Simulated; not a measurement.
# FeSi: relaxing cell and atoms

The task, for FeSi: one run (relaxing cell and atoms).

Method: DFT PBE+D3(BJ), scalar-relativistic, plane waves, PAW.

**The experiment to reproduce.**

“Observation of transition from semiconducting to metallic ground state in high-quality single crystalline FeSi”, 2018, arxiv:1804.02036 reports, for a bulk crystal of FeSi at 300 K: lattice constant a 4.486 ± 0.0005 Å.

How close the calculation comes is told below.

### 1 The system as given

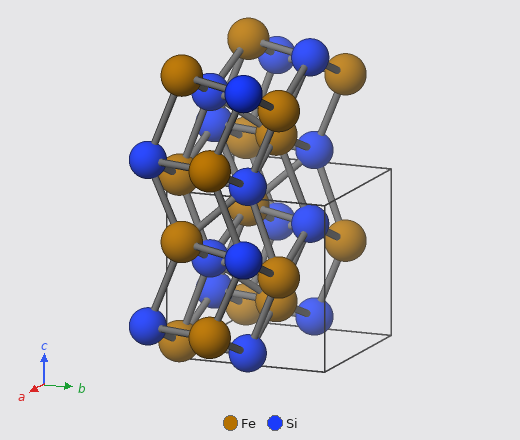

Start, viewed slightly off an axis; iron orange, silicon blue. 2×1×2 cells are drawn.

As a file:

```cif
data_structure
_symmetry_space_group_name_H-M 'P2_13'
_symmetry_Int_Tables_number 198
_cell_length_a 4.5507
_cell_length_b 4.5507
_cell_length_c 4.5507
_cell_angle_alpha 90.000
_cell_angle_beta 90.000
_cell_angle_gamma 90.000
_cell_volume 94.24
loop_
_atom_site_label
_atom_site_type_symbol
_atom_site_symmetry_multiplicity
_atom_site_Wyckoff_symbol
_atom_site_fract_x
_atom_site_fract_y
_atom_site_fract_z
_atom_site_occupancy
Fe1 Fe 4 a 0.13652 0.13652 0.13652 1
Si1 Si 4 a 0.84240 0.84240 0.84240 1
```

### 2 Relaxing cell and atoms: FeSi, no spin

input.yaml reads:

```yaml
crystal:
  lattice:
    - [4.5507, 0.0, 0.0]
    - [0.0, 4.5507, 0.0]
    - [0.0, 0.0, 4.5507]
  atoms:
    - { symbol: Fe, position: [0.13652, 0.13652, 0.13652] }
    - { symbol: Fe, position: [0.36348, 0.86348, 0.63652] }
    - { symbol: Fe, position: [0.63652, 0.36348, 0.86348] }
    - { symbol: Fe, position: [0.86348, 0.63652, 0.36348] }
    - { symbol: Si, position: [0.8424, 0.8424, 0.8424] }
    - { symbol: Si, position: [0.6576, 0.1576, 0.3424] }
    - { symbol: Si, position: [0.3424, 0.6576, 0.1576] }
    - { symbol: Si, position: [0.1576, 0.3424, 0.6576] }
scf:
  occupations: { method: gaussian, width: 0.02 }
output:
  forces: true
  stress: true
  eigenvalues: true
hamiltonian:
  xc: pbe
  dispersion: d3bj
kpoints:
  mp_grid: { grid: [10, 10, 10] }
relax:
  f_tol: 0.002
  max_steps: 60
  cell: { stress_tol: 0.03 }
```

Command:

```console
dft run input.yaml --threads 8 --pin off --max-ram 16384MiB --backend cpu --events-out ev --progress --plain --runs-dir out
```

The log of the run:

```text
Warning: RAYON_NUM_THREADS=8 ignored (pool sized by the plan → 8); use --threads N
Engine: dft, aarch64-unknown-linux-gnu
Pseudopotentials: kind: paw
Pseudopotential: Fe, paw, valence charge 16, recommended cutoff 420 eV (normal), Fe.paw
Pseudopotential: Si, paw, valence charge 4, recommended cutoff 420 eV (normal), Si.paw
Functional definition: PBE
  parameter kappa = 0.804
  parameter beta = 0.06672455060314922
  exchange = pbe_x(kappa = kappa, mu = beta*pi^2/3)
  correlation = pbe_c(beta = beta)
Crystal: 8 atoms, lattice volume = 94.240 Å³
Basis set: ecut = 420 eV, 1839 PW (Γ), exchange–correlation on 64×64×64 points (8 copies of the dense FFT grid, shifted against one another)
Bands: 48, of which v1, the nominal top of the filled ones, is band 40 counted from 1 (39 counted from 0)
Symmetry: 12 space group operations
Space group: P213 (ITA 198), of the structure as read, at distance tolerance 4.6e-5 Å
k-points: 76 of 1000 (time reversal used)
Non-local potential: Fe, projectors of the file, l = 0: 3, l = 1: 2, l = 2: 3, l = 3: 1
Non-local potential: Si, projectors of the file, l = 0: 2, l = 1: 2, l = 2: 2
PAW form: soft (Blöchl's): semilocal exchange-correlation on the pseudo side does not see the compensation charge
PAW one-centre angular grid: Fe, 590 points (default); XC on 64 Gauss nodes
PAW one-centre angular grid: Si, 110 points (default); XC on 64 Gauss nodes
Initial density: superposition of atomic densities (neutral atoms: chi_scale 0, normalization atom), corrected by the library's trained network
Initial wavefunctions: pseudopotential atomic-orbital guess
Functional: x = pbe(κ = 0.804, μ = 0.2195149727645171), c = pbe(β = 0.06672455060314922)
SCF iter   1: F=—  HF=-20472.436758 eV  |F-HF|=—  |Δ(HF+E_count)|=         —  Δρ=1.15e-2  dr2=3.59e-2  ethr=1.77e-3  ⟨swp⟩=6.4  Hψ=13855  notcnv=0  defer=1
preconditioner: auto → Resta (q_TF=auto, 2.655 Å⁻¹)  ε∞=25.0  [insulator: Δε(μ)=0.160 eV  Ē_g=5.404 eV  σ=0.020 eV  W_gap=1.00  n_scr=26 (ndim 8)  ℏωp=26.5 eV  f_vac=0.000  D(μ)=0.00/eV (n_scr^D=0)  ε∞_Penn≈25.0]
SCF iter   2: F=—  HF=-20472.424473 eV  |F-HF|=—  |Δ(HF+E_count)|=   1.23e-2  Δρ=4.63e-3  dr2=7.39e-3  ethr=4.49e-5  ⟨swp⟩=2.1  Hψ=4911  notcnv=0  defer=223
SCF iter   3: F=—  HF=-20472.422976 eV  |F-HF|=—  |Δ(HF+E_count)|=   1.50e-3  Δρ=8.63e-4  dr2=3.56e-4  ethr=9.24e-6  ⟨swp⟩=2.0  Hψ=5027  notcnv=0  defer=223
SCF iter   4: F=—  HF=-20472.422967 eV  |F-HF|=—  |Δ(HF+E_count)|=   8.08e-6  Δρ=2.95e-4  dr2=6.84e-5  ethr=4.45e-7  ⟨swp⟩=2.1  Hψ=5412  notcnv=0  defer=223
SCF iter   5: F=—  HF=-20472.422741 eV  |F-HF|=—  |Δ(HF+E_count)|=   2.26e-4  Δρ=6.69e-5  dr2=3.01e-6  ethr=8.55e-8  ⟨swp⟩=2.0  Hψ=4746  notcnv=0  defer=223
SCF iter   6: F=—  HF=-20472.422740 eV  |F-HF|=—  |Δ(HF+E_count)|=   6.93e-7  Δρ=1.45e-5  dr2=1.09e-7  ethr=3.77e-9  ⟨swp⟩=2.0  Hψ=5074  notcnv=0  defer=223
SCF iter   7: F=-20472.422740 eV  HF=-20472.422740 eV  |F-HF|=1.00e-8  |Δ(HF+E_count)|=   1.36e-8  Δρ=4.03e-6  dr2=1.10e-8  ethr=1.25e-10  ⟨swp⟩=8.6  Hψ=13071  notcnv=0
SCF 1 converged in 7 iterations: F = -20472.422740 eV  dr2 = 1.10e-8
relax step   1: F+E_penalty+E_count = -20472.42274045 eV  Δ(F+E_penalty+E_count) = +0.000e0 eV  max|allowed force component| = 1.646e-1 eV/Å  Δτ_max = 0.0000 Å  P = -19.862 GPa  Ω = 94.240 Å³  (7 SCF iters, dr2 threshold 1.00e-7 eV, accepted)
Crystal: 8 atoms, lattice volume = 88.096 Å³
Basis set: ecut = 420 eV, 1743 PW (Γ), exchange–correlation on 64×64×64 points (8 copies of the dense FFT grid, shifted against one another)
Initial density: handed on by an earlier stage of this run
Initial wavefunctions: those handed on with the density
iter 1 solved again at ethr=1.16e-4 eV; its pass at ethr=3.10e-3 eV (dr2=9.25e-2 eV) is discarded
SCF iter   1: F=—  HF=-20472.982499 eV  |F-HF|=—  |Δ(HF+E_count)|=         —  Δρ=1.33e-2  dr2=1.02e-1  ethr=1.16e-4  ⟨swp⟩=2.0  Hψ=16507  notcnv=0
preconditioner: auto → Resta (q_TF=auto, 2.685 Å⁻¹)  ε∞=23.2  [insulator: Δε(μ)=0.156 eV  Ē_g=5.822 eV  σ=0.020 eV  W_gap=1.00  n_scr=26 (ndim 8)  ℏωp=27.4 eV  f_vac=0.000  D(μ)=0.00/eV (n_scr^D=0)  ε∞_Penn≈23.2]
SCF iter   2: F=—  HF=-20472.965650 eV  |F-HF|=—  |Δ(HF+E_count)|=   1.68e-2  Δρ=3.34e-3  dr2=6.29e-3  ethr=1.16e-4  ⟨swp⟩=2.0  Hψ=5319  notcnv=0
SCF iter   3: F=—  HF=-20472.963893 eV  |F-HF|=—  |Δ(HF+E_count)|=   1.76e-3  Δρ=1.32e-3  dr2=1.44e-3  ethr=7.87e-6  ⟨swp⟩=2.0  Hψ=5447  notcnv=0
SCF iter   4: F=—  HF=-20472.963667 eV  |F-HF|=—  |Δ(HF+E_count)|=   2.26e-4  Δρ=5.96e-4  dr2=3.39e-4  ethr=1.80e-6  ⟨swp⟩=2.0  Hψ=6068  notcnv=0
SCF iter   5: F=—  HF=-20472.963431 eV  |F-HF|=—  |Δ(HF+E_count)|=   2.36e-4  Δρ=9.97e-5  dr2=5.29e-6  ethr=4.23e-7  ⟨swp⟩=2.1  Hψ=4602  notcnv=0
SCF iter   6: F=-20472.963431 eV  HF=-20472.963432 eV  |F-HF|=2.10e-7  |Δ(HF+E_count)|=   8.68e-7  Δρ=2.84e-5  dr2=3.33e-7  ethr=1.00e-9  ⟨swp⟩=6.1  Hψ=16166  notcnv=0
SCF 2 converged in 6 iterations: F = -20472.963431 eV  dr2 = 3.33e-7
relax step   2: F+E_penalty+E_count = -20472.96343130 eV  Δ(F+E_penalty+E_count) = -5.407e-1 eV  max|allowed force component| = 9.284e-2 eV/Å  Δτ_max = 0.0082 Å  P = -7.681 GPa  Ω = 88.096 Å³  energy of the carried Pulay correction = +2.237e-3 eV  (6 SCF iters, dr2 threshold 8.00e-7 eV, accepted)
Crystal: 8 atoms, lattice volume = 84.679 Å³
Basis set: ecut = 420 eV, 1647 PW (Γ), exchange–correlation on 64×64×64 points (8 copies of the dense FFT grid, shifted against one another)
iter 1 solved again at ethr=4.15e-5 eV; its pass at ethr=3.10e-3 eV (dr2=3.32e-2 eV) is discarded
SCF iter   1: F=—  HF=-20473.041318 eV  |F-HF|=—  |Δ(HF+E_count)|=         —  Δρ=7.97e-3  dr2=3.64e-2  ethr=4.15e-5  ⟨swp⟩=2.3  Hψ=16531  notcnv=0
preconditioner: auto → Resta (q_TF=auto, 2.703 Å⁻¹)  ε∞=22.3  [insulator: Δε(μ)=0.167 eV  Ē_g=6.059 eV  σ=0.020 eV  W_gap=1.00  n_scr=26 (ndim 8)  ℏωp=28.0 eV  f_vac=0.000  D(μ)=0.00/eV (n_scr^D=0)  ε∞_Penn≈22.3]
SCF iter   2: F=—  HF=-20473.035002 eV  |F-HF|=—  |Δ(HF+E_count)|=   6.32e-3  Δρ=2.04e-3  dr2=2.58e-3  ethr=4.15e-5  ⟨swp⟩=2.0  Hψ=5295  notcnv=0
SCF iter   3: F=—  HF=-20473.034287 eV  |F-HF|=—  |Δ(HF+E_count)|=   7.15e-4  Δρ=7.92e-4  dr2=5.35e-4  ethr=3.22e-6  ⟨swp⟩=2.0  Hψ=5555  notcnv=0
SCF iter   4: F=—  HF=-20473.034120 eV  |F-HF|=—  |Δ(HF+E_count)|=   1.67e-4  Δρ=3.69e-4  dr2=1.22e-4  ethr=6.69e-7  ⟨swp⟩=2.0  Hψ=5839  notcnv=0
SCF iter   5: F=—  HF=-20473.034100 eV  |F-HF|=—  |Δ(HF+E_count)|=   2.05e-5  Δρ=6.62e-5  dr2=2.21e-6  ethr=1.52e-7  ⟨swp⟩=2.0  Hψ=4578  notcnv=0
SCF iter   6: F=-20473.034100 eV  HF=-20473.034100 eV  |F-HF|=9.48e-8  |Δ(HF+E_count)|=   3.72e-7  Δρ=1.87e-5  dr2=1.45e-7  ethr=1.00e-9  ⟨swp⟩=5.9  Hψ=15821  notcnv=0
SCF 3 converged in 6 iterations: F = -20473.034100 eV  dr2 = 1.45e-7
relax step   3: F+E_penalty+E_count = -20473.03409979 eV  Δ(F+E_penalty+E_count) = -7.067e-2 eV  max|allowed force component| = 1.038e-2 eV/Å  Δτ_max = 0.0056 Å  P = +1.635 GPa  Ω = 84.679 Å³  energy of the carried Pulay correction = +3.548e-3 eV  (6 SCF iters, dr2 threshold 8.00e-7 eV, accepted)
[... 11 lines left out ...]
relax step   4: F+E_penalty+E_count = -20473.03693057 eV  Δ(F+E_penalty+E_count) = -2.831e-3 eV  max|allowed force component| = 7.489e-3 eV/Å  Δτ_max = 0.0025 Å  P = -0.088 GPa  Ω = 85.285 Å³  energy of the carried Pulay correction = +3.312e-3 eV  (6 SCF iters, dr2 threshold 8.00e-7 eV, accepted)
[... 12 lines left out ...]
relax step   5: F+E_penalty+E_count = -20473.03697671 eV  Δ(F+E_penalty+E_count) = -4.613e-5 eV  max|allowed force component| = 2.484e-3 eV/Å  Δτ_max = 0.0007 Å  P = -0.013 GPa  Ω = 85.268 Å³  energy of the carried Pulay correction = +3.318e-3 eV  (6 SCF iters, dr2 threshold 1.95e-8 eV, accepted)
[... 9 lines left out ...]
relax step   6: F+E_penalty+E_count = -20473.03698091 eV  Δ(F+E_penalty+E_count) = -4.205e-6 eV  max|allowed force component| = 2.588e-5 eV/Å  Δτ_max = 0.0004 Å  P = +0.000 GPa  Ω = 85.268 Å³  energy of the carried Pulay correction = +3.318e-3 eV  (6 SCF iters, dr2 threshold 3.86e-10 eV, accepted)
Basis set: ecut = 420 eV, 1743 PW (Γ), exchange–correlation on 60×60×60 points (8 copies of the dense FFT grid, shifted against one another)
Initial wavefunctions: pseudopotential atomic-orbital guess (no wavefunctions were taken with the density)
iter 1 solved again at ethr=5.46e-7 eV; its pass at ethr=3.10e-3 eV (dr2=4.37e-4 eV) is discarded
SCF iter   1: F=—  HF=-20473.034066 eV  |F-HF|=—  |Δ(HF+E_count)|=         —  Δρ=1.21e-4  dr2=1.59e-6  ethr=5.46e-7  ⟨swp⟩=3.0  Hψ=22764  notcnv=0
SCF iter   2: F=—  HF=-20473.034136 eV  |F-HF|=—  |Δ(HF+E_count)|=   7.02e-5  Δρ=8.24e-5  dr2=2.31e-6  ethr=1.98e-9  ⟨swp⟩=2.0  Hψ=6689  notcnv=0
SCF iter   3: F=—  HF=-20473.034137 eV  |F-HF|=—  |Δ(HF+E_count)|=   6.15e-7  Δρ=1.91e-5  dr2=1.04e-7  ethr=1.98e-9  ⟨swp⟩=2.0  Hψ=4648  notcnv=0
SCF iter   4: F=—  HF=-20473.034137 eV  |F-HF|=—  |Δ(HF+E_count)|=   2.10e-9  Δρ=5.52e-6  dr2=1.12e-8  ethr=1.30e-10  ⟨swp⟩=2.0  Hψ=6384  notcnv=0
SCF iter   5: F=—  HF=-20473.034137 eV  |F-HF|=—  |Δ(HF+E_count)|=   1.01e-8  Δρ=1.17e-6  dr2=7.28e-10  ethr=1.39e-11  ⟨swp⟩=2.0  Hψ=5059  notcnv=0
SCF iter   6: F=-20473.034137 eV  HF=-20473.034137 eV  |F-HF|=3.64e-12  |Δ(HF+E_count)|=  1.67e-10  Δρ=1.50e-7  dr2=9.78e-12  ethr=1.00e-12  ⟨swp⟩=4.4  Hψ=19191  notcnv=0
SCF 7 converged in 6 iterations: F = -20473.034137 eV  dr2 = 9.78e-12
relax step   7: F+E_penalty+E_count = -20473.03413656 eV  Δ(F+E_penalty+E_count) = +2.844e-3 eV  max|allowed force component| = 1.147e-4 eV/Å  Δτ_max = 0.0000 Å  P = -0.004 GPa  Ω = 85.268 Å³  stress off target by 4.17e-3 GPa  SCF on the basis re-selected at this cell (its energy is not comparable with the rows above)  (6 SCF iters)
basis re-selected at this cell: Δ(F+E_penalty+E_count) = +2.844e-3 eV, ΔP = -0.004 GPa vs the last step (what re-selecting the basis moved, of the pressure what is left beyond the Pulay correction that the steps carried, after the strain that the cell walked since its last selection, with what the two solves' SCF thresholds leave and, on support functions, any second-order correction that the steps lacked; it is no measure of the basis error at this ecutwfc). The dense FFT grid was sized anew with the basis: this SCF ran on 30×30×30 points, the steps before it on 32×32×32, so part of this shift can come from that change (see relax.cell in the input reference). This SCF's stress stands 4.17e-3 GPa from its target on what of the cell is left free (relax.cell.stress_tol is 3.00e-2 GPa) and its largest allowed force component is 1.15e-4 eV/Å (relax.f_tol is 2.00e-3 eV/Å): within both
SCF converged after 6 iterations
Free energy (F): -20473.034137 eV
Harris-Foulkes:  -20473.034137 eV  (|F-HF|=3.64e-12)
Internal energy: -20473.034137 eV  (E = F + TS)
E sigma→0 (E₀):  -20473.034137 eV
Fermi energy:    17.389394 eV
--- Per-component energies (eV) ---
  E_band       = -753.835521
  E_kinetic    = 1619.290063
  E_local      = -10368.573374  (includes V_loc(G=0)·N_el)
  E_nonlocal   = 951.685501
  E_hartree    = 4528.555168
  E_xc         = -712.339703
  E_vxc        = -821.395010  (∫ρ·V_xc dr)
  E_paw        = -7507.490169  (= ΣΔE_a)
  E_vpaw       = -1191.956503  (= ΣTr[D̂ρ^β])
  E_aug_tail   = 0.003690  (compensation charges beyond the density's cutoff)
  E_ewald      = -8980.339366
  E_disp       = -3.825946  (pairwise vdW)
  E_smearing   = -0.000000  (= −TS)
  E_closure    = -0.000000  (closes the sum)
  Σ components = -20473.034137   (vs F -20473.034137, Δ=0.00e0)
--- Forces (eV/Å), atoms counted from 1 ---
  atom   1  Fe     0.00011466     0.00011466     0.00011466
  atom   2  Fe    -0.00011466    -0.00011466     0.00011466
  atom   3  Fe     0.00011466    -0.00011466    -0.00011466
  atom   4  Fe    -0.00011466     0.00011466    -0.00011466
  atom   5  Si     0.00003084     0.00003084     0.00003084
  atom   6  Si    -0.00003084    -0.00003084     0.00003084
  atom   7  Si     0.00003084    -0.00003084    -0.00003084
  atom   8  Si    -0.00003084     0.00003084    -0.00003084
  max |Σ_I F_I| component: 3.24e-17 eV/Å
--- Stress (GPa, compression-positive) ---
       -0.004171      -0.000000       0.000000
       -0.000000      -0.004171      -0.000000
        0.000000      -0.000000      -0.004171
  P = ⅓ Tr σ = -0.0042 GPa (-0.042 kbar)
--- Band table (eV; the first three rows and the last of 76) ---
  k-point 0: bands = ["-69.3778", "-69.3555", "-69.3555", "-69.3555", "-35.7006", "-35.7006", "-35.7006", "-35.6305", "-35.4152", "-35.4152", "-35.4152", "-35.3504", "-35.3504", "-35.3268", "-35.3268", "-35.3268", "3.7668", "9.2480", "9.2480", "9.2480", "12.0860", "12.0860", "12.0860", "13.6987", "13.6987", "13.6987", "14.2117", "14.4185", "14.4185", "14.7805", "14.7805", "14.7805", "15.3358", "15.3358", "15.3358", "17.0024", "17.0024", "17.0024", "17.2521", "17.2521", "18.0042", "18.0042", "18.0042", "20.4912", "20.4912", "20.4912", "21.0531", "21.0531"]
  k-point 1: bands = ["-69.3773", "-69.3574", "-69.3553", "-69.3540", "-35.7058", "-35.7011", "-35.6937", "-35.6317", "-35.4236", "-35.4168", "-35.4050", "-35.3501", "-35.3487", "-35.3292", "-35.3281", "-35.3250", "3.8436", "8.6469", "9.2922", "9.7207", "11.6878", "12.1351", "12.5525", "13.1982", "13.5083", "14.1893", "14.2026", "14.4233", "14.5189", "14.7589", "14.8064", "14.8079", "15.2019", "15.3197", "15.5196", "16.9006", "16.9013", "17.1476", "17.2280", "17.2507", "17.8283", "17.9728", "18.2312", "20.1522", "20.2840", "20.6249", "20.7644", "21.2137"]
  k-point 2: bands = ["-69.3761", "-69.3599", "-69.3549", "-69.3531", "-35.7091", "-35.7026", "-35.6856", "-35.6353", "-35.4299", "-35.4210", "-35.3938", "-35.3494", "-35.3444", "-35.3320", "-35.3317", "-35.3242", "4.0720", "7.9146", "9.4226", "10.1174", "11.4128", "12.2590", "12.6910", "13.0839", "13.1517", "14.0157", "14.4733", "14.5802", "14.7107", "14.7366", "14.8284", "14.8678", "15.2171", "15.2660", "15.6572", "16.6506", "16.8435", "17.1613", "17.2474", "17.2663", "17.6841", "17.8826", "18.5717", "19.8687", "19.9414", "20.3367", "20.5229", "21.4598"]
  k-point 75: bands = ["-69.3610", "-69.3610", "-69.3610", "-69.3610", "-35.6853", "-35.6853", "-35.6853", "-35.6853", "-35.4078", "-35.4078", "-35.4078", "-35.4078", "-35.3224", "-35.3224", "-35.3224", "-35.3224", "8.0247", "8.0247", "8.0247", "8.0247", "10.6383", "10.6383", "10.6383", "10.6383", "14.4819", "14.4819", "14.4819", "14.4819", "14.6863", "14.6863", "14.6863", "14.6863", "16.5277", "16.5277", "16.5277", "16.5277", "16.5967", "16.5967", "16.5967", "16.5967", "17.8223", "17.8223", "17.8223", "17.8223", "23.1206", "23.1206", "23.1206", "23.1206"]
--- Relaxed structure (6 steps of the walk, 6 accepted, 1 SCFs on fresh bases) ---
  F+E_penalty+E_count = -20473.03413656 eV   max|allowed force component| = 1.147e-4 eV/Å   (the final SCF, on the basis selected at the relaxed cell)
  cell:  # Å, volume = 85.2682 Å³
    - [4.4014491987914015, -1.0271626370065257e-33, 2.7604995869550378e-33]
    - [-8.345696425678023e-34, 4.4014491987914015, 1.925929944387236e-34]
    - [3.7876622239615634e-33, 1.925929944387236e-34, 4.4014491987914015]
  atoms:
    - { symbol: Fe, position: [0.137340693265073, 0.137340693265073, 0.137340693265073] }
    - { symbol: Fe, position: [0.362659306734927, 0.8626593067349269, 0.637340693265073] }
    - { symbol: Fe, position: [0.637340693265073, 0.362659306734927, 0.8626593067349269] }
    - { symbol: Fe, position: [0.8626593067349269, 0.637340693265073, 0.362659306734927] }
    - { symbol: Si, position: [0.8413248994362715, 0.8413248994362715, 0.8413248994362715] }
    - { symbol: Si, position: [0.6586751005637284, 0.15867510056372838, 0.3413248994362716] }
    - { symbol: Si, position: [0.3413248994362716, 0.6586751005637284, 0.15867510056372838] }
    - { symbol: Si, position: [0.15867510056372838, 0.3413248994362716, 0.6586751005637284] }
```

Run time: 58 s. Hardware: 8 threads of Arm Neoverse N1, shared host; peak memory 0.69 GiB.

Relaxation path:

| step | E - E(step 1) (eV/cell) | largest force component (eV/Å) | pressure (GPa) | volume (Å³) |
| --- | --- | --- | --- | --- |
| 1 | 0.0000 | 0.1646 | -19.86 | 94.24 |
| 2 | -0.5407 | 0.0928 | -7.68 | 88.10 |
| 3 | -0.6114 | 0.0104 | 1.63 | 84.68 |
| 4 | -0.6142 | 0.0075 | -0.09 | 85.29 |
| 5 | -0.6142 | 0.0025 | -0.01 | 85.27 |
| 6 | -0.6142 | 0.0000 | 0.00 | 85.27 |
| 7 | -0.6114 | 0.0001 | 0.00 | 85.27 |

Step 1 is the start. Step 7 repeats the geometry before it on a plane-wave basis chosen anew for that cell, so its energy need not be comparable with the rows above.

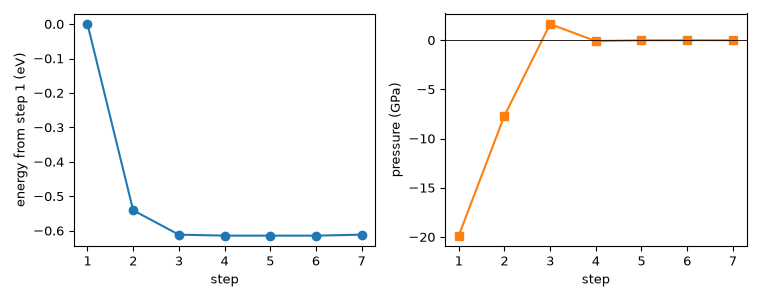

Energy and pressure along the relaxation.

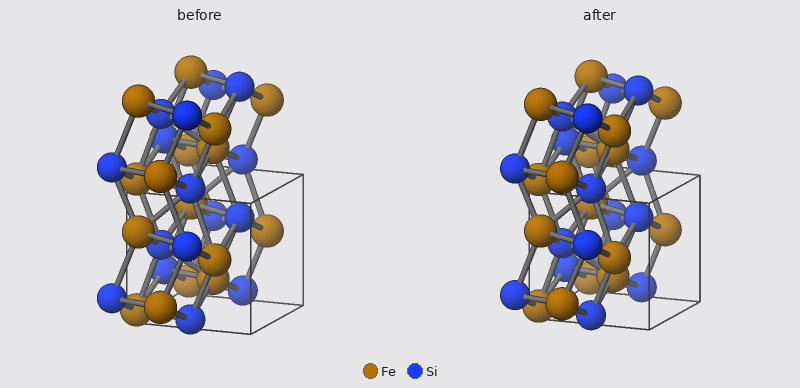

Before and after, at one scale.

|  | before | after | change |
| --- | --- | --- | --- |
| a (Å) | 4.551 | 4.401 | -3.3 % |
| b (Å) | 4.551 | 4.401 | -3.3 % |
| c (Å) | 4.551 | 4.401 | -3.3 % |
| volume (Å³/atom) | 11.78 | 10.66 | -9.5 % |
| shortest distance (Å) | 2.318 | 2.257 | -2.7 % |
| space group (0.01 Å) | P2_13 | P2_13 | same |

The run keeps the 12 symmetry operations of the start, so it could not have lowered the symmetry.

### 3 Summary of results

| step | volume (Å³/atom) | pressure (GPa) | energy (eV) | gap on the mesh (eV) | time |
| --- | --- | --- | --- | --- | --- |
| 2 | 10.66 | 0.0 | -20473.034 | 0.16 | 58 s |

| quantity | value |
| --- | --- |
| relaxed cell, step 2 | a = 4.401 Å, b = 4.401 Å, c = 4.401 Å, α = 90.00°, β = 90.00°, γ = 90.00° |

A measured lattice constant a of FeSi is 4.486 Å (300 K; “Observation of transition from semiconducting to metallic ground state in high-quality single crystalline FeSi”, 2018, arxiv:1804.02036); the calculated 4.401 Å misses it by -1.9 %. 4 values of this kind are on record (4.4845 to 4.495 Å); this one was drawn at random among those near their median, those with a stated uncertainty first. That is the cell relaxed with PBE+D3(BJ), without thermal expansion or zero-point motion.

No run allows spin polarisation, though the cell holds Fe.
